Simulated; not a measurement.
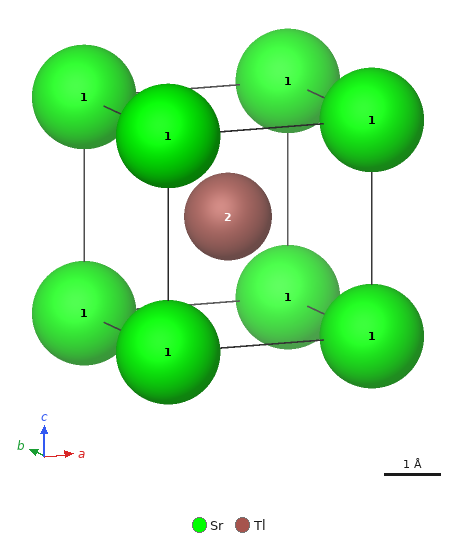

*The structure as given in the input (spheres-only view of the cell of the calculation, seen slightly off an axis; atoms are numbered from 1 in the order of the input). An atom can appear more than once, as a periodic image.*

## Run report: SrTl, single-point calculation

- system: SrTl (Pm-3m, 2 atoms in the cell)
- method: DFT r2SCAN, scalar-relativistic, plane waves, PAW, no spin polarisation

The structure derives from an entry of the Crystallography Open Database. It belongs to a series of runs on one base structure; here: volume × 0.91. Figures and captions count atoms from 1; the log counts them from 0 in places.

## Input file
```yaml
crystal:
  lattice:
    - [3.9414898747, 0.0, 0.0]
    - [0.0, 3.9414898747, 0.0]
    - [0.0, 0.0, 3.9414898747]
  atoms:
    - { symbol: Sr, position: [0.0, 0.0, 0.0] }
    - { symbol: Tl, position: [0.5, 0.5, 0.5] }
basis:
  ecutwfc: 500
kpoints:
  mp_grid: { grid: [10, 10, 10] }
hamiltonian:
  xc: r2scan
scf:
  occupations: { method: gaussian, width: 0.1 }
output:
  forces: true
  stress: true
  eigenvalues: true
  write_density: true
  write_potential: true
  elf: true
  volumetric_format: npy
```

Run as:
```bash
dft run input.yaml --threads 1 --pin off --max-ram 2560MiB --backend cpu --events-out ev --progress --plain --runs-dir out
```

## What the program printed
```
Engine: dft, aarch64-unknown-linux-gnu
Pseudopotentials: kind: paw
Pseudopotential: Sr, paw, valence charge 10, recommended cutoff 500 eV (meta_gga), Sr.paw
Pseudopotential: Tl, paw, valence charge 13, recommended cutoff 500 eV (meta_gga), Tl.paw
Functional definition: r2SCAN
  parameter k0 = 0.174
  parameter k1 = 0.065
  parameter a1 = 4.9479
  exchange = r2scan_x(k0 = k0, k1 = k1, a1 = a1)
  correlation = r2scan_c
Crystal: 2 atoms, lattice volume = 61.232 Å³
Basis set: ecut = 500 eV, 1551 PW (Γ), exchange–correlation on 120×120×120 points (64 copies of the dense FFT grid, shifted against one another)
Bands: 16, of which v1, the nominal top of the filled ones, is band 12 counted from 1 (11 counted from 0)
Symmetry: 48 space group operations
Space group: Pm-3m (ITA 221), of the structure as read, at distance tolerance 3.9e-5 Å
k-points: 56 of 1000
Non-local potential: Sr, projectors of the file, l = 0: 3, l = 1: 2, l = 2: 2
Non-local potential: Tl, projectors of the file, l = 0: 2, l = 1: 2, l = 2: 2, l = 3: 1
PAW form: soft (Blöchl's): semilocal exchange-correlation on the pseudo side does not see the compensation charge
PAW frozen core: Sr, regenerated for the run's functional (the file was generated under x = pbe(κ = 0.804, μ = 0.2195149727645171), c = pbe(β = 0.06672455060314922))
PAW frozen core: Tl, regenerated for the run's functional (the file was generated under x = pbe(κ = 0.804, μ = 0.2195149727645171), c = pbe(β = 0.06672455060314922))
PAW one-centre angular grid: Sr, 302 points (default); XC on 160 Gauss nodes
PAW one-centre angular grid: Tl, 590 points (default); XC on 160 Gauss nodes
Initial density: superposition of atomic densities (neutral atoms: chi_scale 0, normalization atom), corrected by the library's trained network
Initial wavefunctions: pseudopotential atomic-orbital guess
Functional: x = r2scan, c = r2scan; τ floored in thin density (d = 2e-4 eV/Å³)
SCF iter   1: F=—  HF=-15014.632065 eV  |F-HF|=—  |Δ(HF+E_count)|=         —  Δρ=7.16e-3  dr2=4.16e-2  dr2_τ=1.67e-2  ethr=1.77e-3  ⟨swp⟩=7.6  Hψ=5946  notcnv=0
preconditioner: auto → Resta (q_TF=auto, 2.317 Å⁻¹)  ε∞=3.1  [insulator: Δε(μ)=0.182 eV  Ē_g=15.153 eV  σ=0.100 eV  W_gap=0.78  n_scr=18 (ndim 8)  ℏωp=21.7 eV  f_vac=0.000  D(μ)=0.27/eV (n_scr^D=0)  ε∞_Penn≈3.1]
SCF iter   2: F=—  HF=-15014.684567 eV  |F-HF|=—  |Δ(HF+E_count)|=   5.25e-2  Δρ=2.42e-3  dr2=5.54e-3  dr2_τ=9.09e-4  ethr=1.81e-4  ⟨swp⟩=2.2  Hψ=2035  notcnv=0  defer=19
SCF iter   3: F=—  HF=-15014.684405 eV  |F-HF|=—  |Δ(HF+E_count)|=   1.62e-4  Δρ=1.00e-3  dr2=9.00e-4  dr2_τ=6.33e-5  ethr=2.41e-5  ⟨swp⟩=2.8  Hψ=1482  notcnv=0  defer=19
SCF iter   4: F=—  HF=-15014.684545 eV  |F-HF|=—  |Δ(HF+E_count)|=   1.40e-4  Δρ=1.82e-4  dr2=2.09e-5  dr2_τ=3.07e-6  ethr=3.91e-6  ⟨swp⟩=2.9  Hψ=1559  notcnv=0  defer=19
SCF iter   5: F=—  HF=-15014.684557 eV  |F-HF|=—  |Δ(HF+E_count)|=   1.19e-5  Δρ=3.72e-5  dr2=7.08e-7  dr2_τ=9.12e-8  ethr=9.09e-8  ⟨swp⟩=2.0  Hψ=1310  notcnv=0  defer=19
SCF iter   6: F=-15014.684559 eV  HF=-15014.684559 eV  |F-HF|=3.24e-8  |Δ(HF+E_count)|=   1.61e-6  Δρ=5.73e-6  dr2=1.68e-8  dr2_τ=1.57e-9  ethr=4.35e-10  ⟨swp⟩=14.6  Hψ=8060  notcnv=0
SCF 1 converged in 6 iterations: F = -15014.684559 eV  dr2 = 1.68e-8
  Residual-converged pass: ⟨swp⟩=1.0  Hψ=1121  notcnv=0  max |occ|·‖R‖ = 7.0e-9 eV (tolerance 1.0e-8 eV)  dr2=1.68e-8  dr2_τ=1.57e-9  dr2_onsite=1.05e-9  max |Δocc| = 2.2e-10
  greatest PAW one-centre occupation: 0.989 electrons in one spin orbital (limit 2), on the Sr atom at site 0 (counted from 0), in its partial waves of l = 0
```

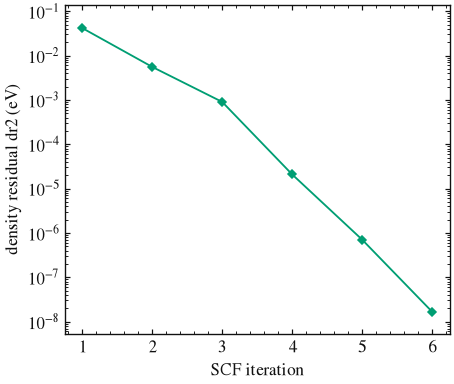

*Convergence of the self-consistent field: density residual dr2 against the SCF iteration.*

The residual falls at every step.

```
SCF converged after 6 iterations
Free energy (F): -15014.684559 eV
Harris-Foulkes:  -15014.684559 eV  (|F-HF|=3.24e-8)
Internal energy: -15014.683072 eV  (E = F + TS)
E sigma→0 (E₀):  -15014.683815 eV
Entropy (-TS):   -0.001487 eV (-0.743 meV/atom)
Fermi energy:    9.918082 eV
--- Per-component energies (eV) ---
  E_band       = -95.459525
  E_kinetic    = 582.342280
  E_local      = -1540.678391  (includes V_loc(G=0)·N_el)
  E_nonlocal   = 517.921958
  E_hartree    = 490.775321
  E_xc         = -382.164012
  E_vxc        = -335.052650  (∫ρ·V_xc dr)
  E_paw        = -12908.727001  (= ΣΔE_a)
  E_vpaw       = -323.294846  (= ΣTr[D̂ρ^β])
  E_aug_tail   = 0.000016  (compensation charges beyond the density's cutoff)
  E_vtau       = 21.749707  (kinetic-family band-sum trace: ∫τ·v_τ [+ j·A + Jᵃ·Aᵃ] dr)
  E_ewald      = -1775.046966
  E_core_change = 0.893724  (= ΣΔE_core)
  E_smearing   = -0.001487  (= −TS)
  E_closure    = 0.000000  (closes the sum)
  Σ components = -15014.684559   (vs F -15014.684559, Δ=0.00e0)
--- Forces (eV/Å), atoms counted from 1 ---
  atom   1  Sr    -0.00000000     0.00000000     0.00000000
  atom   2  Tl     0.00000000    -0.00000000    -0.00000000
  max |Σ_I F_I| component: 3.99e-29 eV/Å
--- Stress (GPa, compression-positive) ---
        3.527088       0.000000       0.000000
        0.000000       3.527088       0.000000
        0.000000       0.000000       3.527088
  P = ⅓ Tr σ = 3.5271 GPa (35.271 kbar)
--- Band table (eV; the first three rows and the last of 56) ---
  k-point 0: bands = ["-27.2082", "-8.5455", "-8.5455", "-8.5455", "-2.2466", "-2.2466", "-2.0774", "-2.0774", "-2.0774", "1.2577", "11.3432", "11.3432", "13.0244", "13.0244", "13.0244", "15.5810"]
  k-point 1: bands = ["-27.2067", "-8.5748", "-8.5440", "-8.5440", "-2.2444", "-2.2262", "-2.0801", "-2.0801", "-2.0763", "1.3733", "10.8545", "11.3773", "12.8287", "12.8287", "12.9215", "15.5780"]
  k-point 2: bands = ["-27.2028", "-8.6501", "-8.5402", "-8.5402", "-2.2387", "-2.1729", "-2.0870", "-2.0870", "-2.0736", "1.7058", "9.5960", "11.4717", "12.4160", "12.4160", "13.3204", "15.5701"]
  k-point 55: bands = ["-27.1638", "-8.7495", "-8.7495", "-8.7495", "-2.1447", "-2.1447", "-2.1447", "-1.9065", "-1.9065", "5.0354", "8.0925", "8.0925", "8.0925", "15.0169", "15.0169", "15.0169"]
```

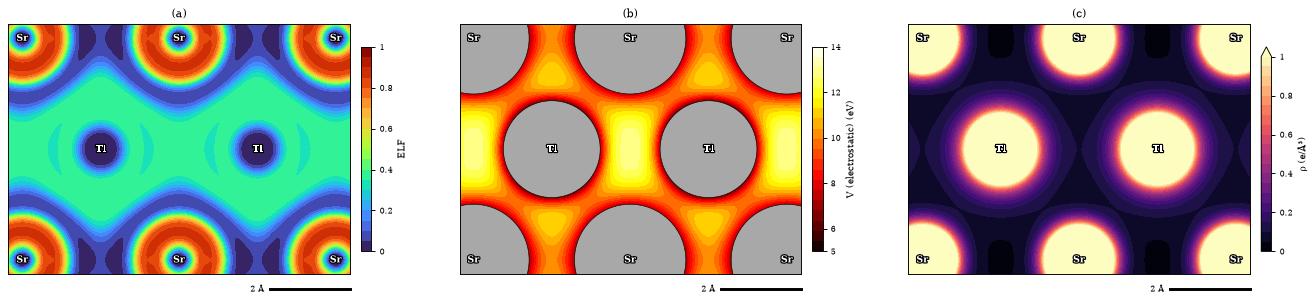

*(a) electron localisation function; (b) electrostatic potential (local pseudopotential plus Hartree) felt by an electron; (c) valence electron density on the (011) plane of the conventional cell. Grey discs, where drawn, cover atomic cores.*

Atoms in the plane: Sr and Tl. Sr–Tl (3.41 Å): the density is about 0.11 e/Å³ at the midpoint; the ELF is about 0.20 at the midpoint and 0.05 at its lowest between the atoms; no localised pair between them. Away from the nuclei the density in this plane falls to 0.04 e/Å³ at its lowest. The strong features right at Sr lie inside the PAW spheres (semicore, d or f shells) and say nothing about bonding. Outside the cores the potential energy rises away from the atoms and is highest about 2.0 Å from the nearest atoms; outside the discs it spans about 7 eV, and its zero is arbitrary. Core electrons are frozen (PAW), so the fields are smoothed inside the atomic spheres.

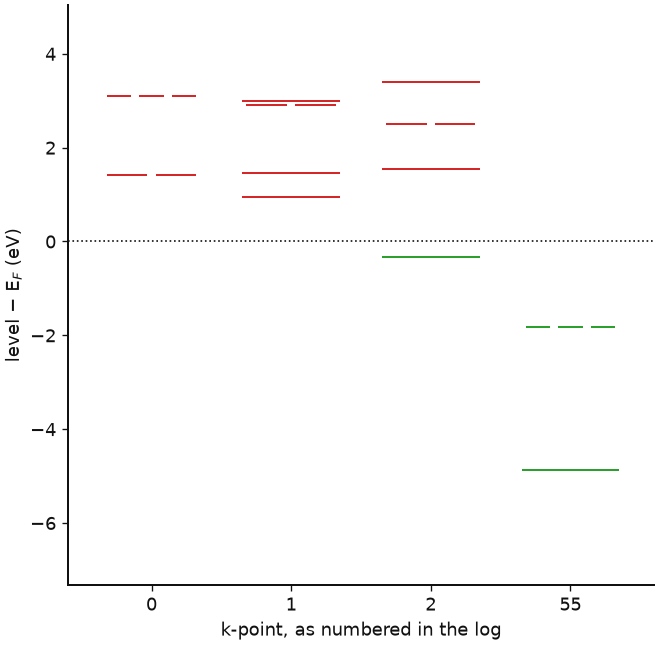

*Kohn–Sham levels near the Fermi level (dotted) at the few k-points that the log prints; levels within 0.02 eV of each other stand side by side.*

The system is metallic on the full mesh.

## Results in brief

| quantity | value |
| --- | --- |
| outcome | converged |
| space group (tolerance 0.01 Å) | Pm-3m (221) |
| electrons treated | 23 |
| free energy | −15014.6846 eV |
| Fermi energy | 9.918 eV |
| gap on the k-point mesh | none (metallic) |
| pressure | 3.53 GPa |
| largest force (length of the vector) | under 0.001 eV/Å |
| hardware | 1 thread of Arm Neoverse V2, 24 GiB of memory available, shared host |
| wall time | 10 s |
| peak memory | 0.46 GiB |

Spin–orbit coupling is left out, which matters for Tl.
